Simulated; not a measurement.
# C3H8B2S: single points with varied inputs

How do the results and run time of C3H8B2S respond when the settings are drawn wide?

Method: the settings change from run to run; program: unnamed code, Gaussian basis.

### Step 1. The molecule

The structure was relaxed beforehand with PBE0-D4 in a triple-zeta def2 set.

SMILES `C=CBB(C)S`, 14 atoms, charge 0, spin multiplicity 1.

Atoms are counted from 1 here; the program's logs count them from 0.

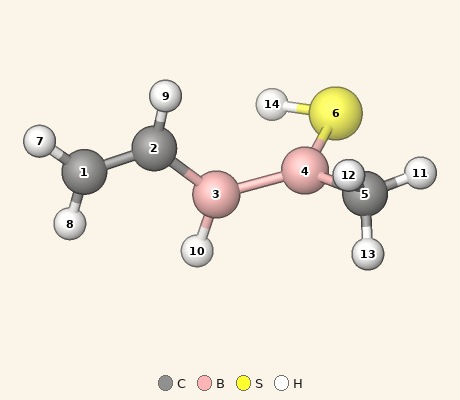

The structure; carbon grey, boron pink, sulfur yellow, hydrogen white; atoms are numbered from 1 in the order of the file.

### Step 2. wB97/ANO-RCC-VTZP

in.yaml reads:

```yaml
crystal:
  periodic: [false, false, false]
  atoms:
    - {symbol: C, position_ang: [-1.517937, -2.377483, -0.036283]}
    - {symbol: C, position_ang: [-0.901292, -1.284531, 0.429763]}
    - {symbol: B, position_ang: [-0.309281, -0.232610, -0.532170]}
    - {symbol: B, position_ang: [0.482950, 1.155232, -0.057204]}
    - {symbol: C, position_ang: [2.034611, 1.312887, 0.126218]}
    - {symbol: S, position_ang: [-0.509214, 2.615952, 0.268915]}
    - {symbol: H, position_ang: [-1.930768, -3.144610, 0.614617]}
    - {symbol: H, position_ang: [-1.625960, -2.538523, -1.105100]}
    - {symbol: H, position_ang: [-0.824124, -1.175558, 1.510933]}
    - {symbol: H, position_ang: [-0.475768, -0.445703, -1.707090]}
    - {symbol: H, position_ang: [2.362594, 2.308802, 0.433048]}
    - {symbol: H, position_ang: [2.396723, 0.589396, 0.865344]}
    - {symbol: H, position_ang: [2.545317, 1.055628, -0.808427]}
    - {symbol: H, position_ang: [-1.740850, 2.131817, 0.026335]}
basis:
  gaussian: {orbitals: ANO-RCC-VTZP}
hamiltonian: {xc: {name: wB97}}
output: {forces: true}
```

Run with:

```console
$ dft run in.yaml --threads 4 --pin off --events-out ev --progress --plain --max-ram 10444MiB
```

Output (excerpt; [...] marks lines left out):

```text
Functional definition: wB97
  name "wB97"
  cite "Chai & Head-Gordon, J. Chem. Phys. 128, 084106 (2008) doi:10.1063/1.2834918"
  cite "Becke, J. Chem. Phys. 107, 8554 (1997) doi:10.1063/1.475007"
[...]
  # The coefficients of nought are those of the uniform gas.
[...]
      + integral(e_c_pw_opposite_spin*poly(b97_u_opposite, 1, cos1, cos2, cos3, cos4))
1973 factors; their error is unknown
761 factors; integrals over basis functions are off by at most 5.9e-5 eV
[...]
mean field -15461.85747591 eV, -568.2127818163 hartree, gradient 5.7e-5 eV, S^2 0.000000; 0 other end points of the search recorded, 0 dependent functions left out
[...]
reference -15461.85745746 eV, -568.2127811381 hartree; 26, 26 occupied and 270, 270 virtual orbitals, 1973 factors
Total energy: -15461.85745746 eV, -568.2127811381 hartree
Relativity: scalar
Atom 0 at    -1.517937    -2.377483    -0.036283 Å, force     0.055821     0.097703     0.042232 eV/Å
Atom 1 at    -0.901292    -1.284531     0.429763 Å, force    -0.142889    -0.252166     0.149021 eV/Å
Atom 2 at    -0.309281    -0.232610    -0.532170 Å, force    -0.015644    -0.086494    -0.253710 eV/Å
Atom 3 at     0.482950     1.155232    -0.057204 Å, force     0.006118     0.174567     0.047237 eV/Å
Atom 4 at     2.034611     1.312887     0.126218 Å, force     0.186549    -0.032791     0.005443 eV/Å
Atom 5 at    -0.509214     2.615952     0.268915 Å, force    -0.219007     0.011655    -0.013794 eV/Å
Atom 6 at    -1.930768    -3.144610     0.614617 Å, force    -0.001221     0.004585     0.011876 eV/Å
Atom 7 at    -1.625960    -2.538523    -1.105100 Å, force    -0.000878    -0.002956    -0.024514 eV/Å
Atom 8 at    -0.824124    -1.175558     1.510933 Å, force    -0.007899    -0.016180     0.008756 eV/Å
Atom 9 at    -0.475768    -0.445703    -1.707090 Å, force     0.001566     0.010286    -0.012330 eV/Å
Atom 10 at     2.362594     2.308802     0.433048 Å, force    -0.014242    -0.011868    -0.004060 eV/Å
Atom 11 at     2.396723     0.589396     0.865344 Å, force    -0.008482     0.023244    -0.015488 eV/Å
Atom 12 at     2.545317     1.055628    -0.808427 Å, force    -0.011722     0.012836     0.025375 eV/Å
Atom 13 at    -1.740850     2.131817     0.026335 Å, force     0.171930     0.067581     0.033957 eV/Å
Dipole moment:    -0.076697    -0.346504     0.027064 e Å
```

Wall time 16 s (4 threads of Intel Xeon 6975P-C, shared host); peak memory 1.3 GiB.

Largest force 0.326 eV/Å, dipole 1.71 D.

### Step 3. B97M-V/x2c-TZVPPall

This run has charge +1, multiplicity 2, high accuracy.

in.yaml, as its differences from that of step 2:

```diff
@@ -18,4 +18,6 @@
 basis:
-  gaussian: {orbitals: ANO-RCC-VTZP}
-hamiltonian: {xc: {name: wB97}}
-output: {forces: true}
+  gaussian: {orbitals: x2c-TZVPPall}
+total_charge: 1
+magnetization: {spin_polarized: true, initial_magnetization: 1}
+hamiltonian: {xc: {name: B97M-V}}
+accuracy: high
```

The command is unchanged.

Output (excerpt; [...] marks lines left out):

```text
Functional definition: B97M-V
  name "B97M-V"
  cite "Mardirossian & Head-Gordon, J. Chem. Phys. 142, 074111 (2015) doi:10.1063/1.4907719"
  cite "Becke, J. Chem. Phys. 107, 8554 (1997) doi:10.1063/1.475007"
  cite "Vydrov & Van Voorhis, J. Chem. Phys. 133, 244103 (2010) doi:10.1063/1.3521275"
  # Of w^i u^j: cxij and so on, Table III.
[...]
  gx(w, u) = cx00 + cx01*u + cx02*u^2 + (cx10 + cx11*u)*w
  gss(w, u) = css00 + css02*u^2 + css10*w + (css32*w^3 + css42*w^4)*u^2
  gos(w, u) = cos00 + cos01*u + cos03*u^3 + cos10*w + cos32*w^3*u^2
[...]
      + integral(e_c_pw_mod_opposite_spin*gos(b97_w_opposite, b97_u_opposite)) + vv10(b, c)
5475 factors; integrals over basis functions are off by at most 7.7e-8 eV
[...]
mean field -15451.01930811 eV, -567.8144864959 hartree, gradient 5.1e-8 eV, S^2 0.753123; 8 other end points of the search recorded, 0 dependent functions left out
reference -15451.01931557 eV, -567.8144867700 hartree; 26, 25 occupied and 283, 284 virtual orbitals, 5475 factors
Total energy: -15451.01931557 eV, -567.8144867700 hartree
Relativity: scalar
```

It took 81 s on 4 threads of Intel Xeon 6975P-C, shared host; peak memory 3.8 GiB.

⟨S²⟩ 0.753.

### Step 4. r2SCAN/cc-pVTZ

Set apart from the defaults: charge -1, multiplicity 2, atoms shaken by 0.08 Å, a grid of angular degree 23, rVV10 dispersion, the search for lower states set to light.

in.yaml reads:

```yaml
crystal:
  periodic: [false, false, false]
  atoms:
    - {symbol: C, position_ang: [-1.494309, -2.526389, 0.036896]}
    - {symbol: C, position_ang: [-0.807961, -1.274192, 0.398242]}
    - {symbol: B, position_ang: [-0.178448, -0.335476, -0.599535]}
    - {symbol: B, position_ang: [0.364490, 0.967275, -0.074358]}
    - {symbol: C, position_ang: [2.107994, 1.320889, 0.102147]}
    - {symbol: S, position_ang: [-0.515547, 2.657048, 0.259878]}
    - {symbol: H, position_ang: [-1.984696, -3.207320, 0.533635]}
    - {symbol: H, position_ang: [-1.558754, -2.422780, -1.096382]}
    - {symbol: H, position_ang: [-0.812103, -1.096827, 1.487396]}
    - {symbol: H, position_ang: [-0.454220, -0.582018, -1.650298]}
    - {symbol: H, position_ang: [2.498910, 2.275577, 0.451481]}
    - {symbol: H, position_ang: [2.329355, 0.529494, 0.819258]}
    - {symbol: H, position_ang: [2.405737, 1.087928, -0.934469]}
    - {symbol: H, position_ang: [-1.881170, 1.966405, 0.127141]}
basis:
  gaussian: {orbitals: cc-pVTZ, final_grid: {core_spheres: 8, valence_spheres: 7, degree: 23}}
total_charge: -1
magnetization: {spin_polarized: true, initial_magnetization: 1}
hamiltonian: {xc: {name: r2SCAN}, dispersion: rvv10}
scf: {lower_state_search: light}
output: {forces: true}
```

The command is unchanged.

Output (excerpt; [...] marks lines left out):

```text
Functional definition: r2SCAN+rVV10
  name "r2SCAN+rVV10"
  cite "Furness, Kaplan, Ning, Perdew & Sun, J. Phys. Chem. Lett. 11, 8208 (2020) doi:10.1021/acs.jpclett.0c02405"
  cite "Furness, Kaplan, Ning, Perdew & Sun, J. Phys. Chem. Lett. 11, 9248 (2020) doi:10.1021/acs.jpclett.0c03077"
  cite "Vydrov & Van Voorhis, J. Chem. Phys. 133, 244103 (2010) doi:10.1063/1.3521275"
  cite "Sabatini, Gorni & de Gironcoli, Phys. Rev. B 87, 041108(R) (2013) doi:10.1103/PhysRevB.87.041108"
  cite "Ning et al., Phys. Rev. B 106, 075422 (2022) doi:10.1103/PhysRevB.106.075422"
  parent "r2scan"
[...]
1664 factors; their error is unknown
[...]
mean field -15423.86491911 eV, -566.8165811063 hartree, gradient 4.8e-5 eV, S^2 0.783936; 1 other end points of the search recorded, 0 dependent functions left out
[...]
Atom 4 at     2.107994     1.320889     0.102147 Å, force    -2.662990    -0.962632    -0.451695 eV/Å
Atom 5 at    -0.515547     2.657048     0.259878 Å, force    -2.473271    -2.806076    -0.299127 eV/Å
Atom 6 at    -1.984696    -3.207320     0.533635 Å, force    -2.472217    -3.358050     2.938198 eV/Å
Atom 7 at    -1.558754    -2.422780    -1.096382 Å, force    -0.305085    -1.257633     1.271536 eV/Å
Atom 8 at    -0.812103    -1.096827     1.487396 Å, force     0.322565     0.115496    -0.112539 eV/Å
Atom 9 at    -0.454220    -0.582018    -1.650298 Å, force    -0.231310    -0.467299    -2.683147 eV/Å
Atom 10 at     2.498910     2.275577     0.451481 Å, force    -0.273734     0.183280    -0.057032 eV/Å
Atom 11 at     2.329355     0.529494     0.819258 Å, force     0.686901    -0.161128    -0.265530 eV/Å
Atom 12 at     2.405737     1.087928    -0.934469 Å, force     0.498204    -0.106515     0.574741 eV/Å
Atom 13 at    -1.881170     1.966405     0.127141 Å, force     2.363960     1.631954     0.229417 eV/Å
Dipole moment:     0.105953     0.572531     0.230841 e Å
```

It took 5.5 s on 4 threads of Intel Xeon 6975P-C, shared host; peak memory 0.54 GiB.

Largest force 9.255 eV/Å, ⟨S²⟩ 0.784.

### Step 5. LC-wPBE/def2-SVP

This run has a grid of angular degree 11, high accuracy, the search for lower states set to full.

in.yaml reads:

```yaml
crystal:
  periodic: [false, false, false]
  atoms:
    - {symbol: C, position_ang: [-1.517937, -2.377483, -0.036283]}
    - {symbol: C, position_ang: [-0.901292, -1.284531, 0.429763]}
    - {symbol: B, position_ang: [-0.309281, -0.232610, -0.532170]}
    - {symbol: B, position_ang: [0.482950, 1.155232, -0.057204]}
    - {symbol: C, position_ang: [2.034611, 1.312887, 0.126218]}
    - {symbol: S, position_ang: [-0.509214, 2.615952, 0.268915]}
    - {symbol: H, position_ang: [-1.930768, -3.144610, 0.614617]}
    - {symbol: H, position_ang: [-1.625960, -2.538523, -1.105100]}
    - {symbol: H, position_ang: [-0.824124, -1.175558, 1.510933]}
    - {symbol: H, position_ang: [-0.475768, -0.445703, -1.707090]}
    - {symbol: H, position_ang: [2.362594, 2.308802, 0.433048]}
    - {symbol: H, position_ang: [2.396723, 0.589396, 0.865344]}
    - {symbol: H, position_ang: [2.545317, 1.055628, -0.808427]}
    - {symbol: H, position_ang: [-1.740850, 2.131817, 0.026335]}
basis:
  gaussian: {orbitals: def2-SVP, final_grid: {core_spheres: 5, valence_spheres: 4, degree: 11}}
hamiltonian: {xc: {name: LC-wPBE}}
accuracy: high
scf: {lower_state_search: full}
```

Same command.

Output (excerpt; [...] marks lines left out):

```text
Functional definition: LC-wPBE
  name "LC-wPBE"
  cite "Vydrov & Scuseria, J. Chem. Phys. 125, 234109 (2006) doi:10.1063/1.2409292"
  cite "Heyd & Scuseria, J. Chem. Phys. 120, 7274 (2004) doi:10.1063/1.1668634"
  cite "Ernzerhof & Perdew, J. Chem. Phys. 109, 3313 (1998) doi:10.1063/1.476928"
  cite "Perdew, Burke & Ernzerhof, Phys. Rev. Lett. 77, 3865 (1996) doi:10.1103/PhysRevLett.77.3865"
  parent pbe
[...]
3106 factors; integrals over basis functions are off by at most 2.5e-8 eV
760 factors; integrals over basis functions are off by at most 2.4e-9 eV
[...]
mean field -15416.00442010 eV, -566.5277130957 hartree, gradient 4.6e-8 eV, S^2 0.000000; 0 other end points of the search recorded, 0 dependent functions left out
reference -15416.00442010 eV, -566.5277130958 hartree; 26, 26 occupied and 102, 102 virtual orbitals, 3106 factors
Total energy: -15416.00442010 eV, -566.5277130958 hartree
```

It took 1.7 s on 4 threads of Intel Xeon 6975P-C, shared host; peak memory 0.52 GiB.

### Step 6. LC-wPBE/def2-SVP

This run has charge -1, multiplicity 2, atoms shaken by 0.15 Å.

in.yaml reads:

```yaml
crystal:
  periodic: [false, false, false]
  atoms:
    - {symbol: C, position_ang: [-1.501217, -2.240609, -0.036099]}
    - {symbol: C, position_ang: [-1.061219, -1.464285, 0.366635]}
    - {symbol: B, position_ang: [-0.319961, -0.426410, -0.575603]}
    - {symbol: B, position_ang: [0.387087, 0.955899, -0.161353]}
    - {symbol: C, position_ang: [2.109852, 1.502120, 0.082215]}
    - {symbol: S, position_ang: [-0.311700, 2.543219, 0.347519]}
    - {symbol: H, position_ang: [-2.178695, -3.288483, 0.638950]}
    - {symbol: H, position_ang: [-1.658768, -2.527656, -1.285736]}
    - {symbol: H, position_ang: [-0.975969, -1.346084, 1.566985]}
    - {symbol: H, position_ang: [-0.450452, -0.381676, -1.584547]}
    - {symbol: H, position_ang: [2.288906, 2.422477, 0.571592]}
    - {symbol: H, position_ang: [2.435686, 0.562806, 0.965317]}
    - {symbol: H, position_ang: [2.725770, 0.883801, -0.778101]}
    - {symbol: H, position_ang: [-2.016304, 2.467540, 0.074119]}
basis:
  gaussian: {orbitals: def2-SVP}
total_charge: -1
magnetization: {spin_polarized: true, initial_magnetization: 1}
hamiltonian: {xc: {name: LC-wPBE}}
```

The command is unchanged.

Output (excerpt; [...] marks lines left out):

```text
Functional definition: LC-wPBE
  name "LC-wPBE"
  cite "Vydrov & Scuseria, J. Chem. Phys. 125, 234109 (2006) doi:10.1063/1.2409292"
  cite "Heyd & Scuseria, J. Chem. Phys. 120, 7274 (2004) doi:10.1063/1.1668634"
  cite "Ernzerhof & Perdew, J. Chem. Phys. 109, 3313 (1998) doi:10.1063/1.476928"
  cite "Perdew, Burke & Ernzerhof, Phys. Rev. Lett. 77, 3865 (1996) doi:10.1103/PhysRevLett.77.3865"
  parent pbe
[...]
1451 factors; their error is unknown
461 factors; integrals over basis functions are off by at most 3.7e-5 eV
[...]
mean field -15402.66094471 eV, -566.0373494195 hartree, gradient 6.5e-5 eV, S^2 0.756242; 0 other end points of the search recorded, 0 dependent functions left out
reference -15402.66094472 eV, -566.0373494198 hartree; 27, 26 occupied and 101, 102 virtual orbitals, 1451 factors
Total energy: -15402.66094472 eV, -566.0373494198 hartree
```

Wall time 1.7 s (4 threads of Intel Xeon 6975P-C, shared host); peak memory 0.3 GiB.

⟨S²⟩ 0.756.

[end of part 1 of 2]
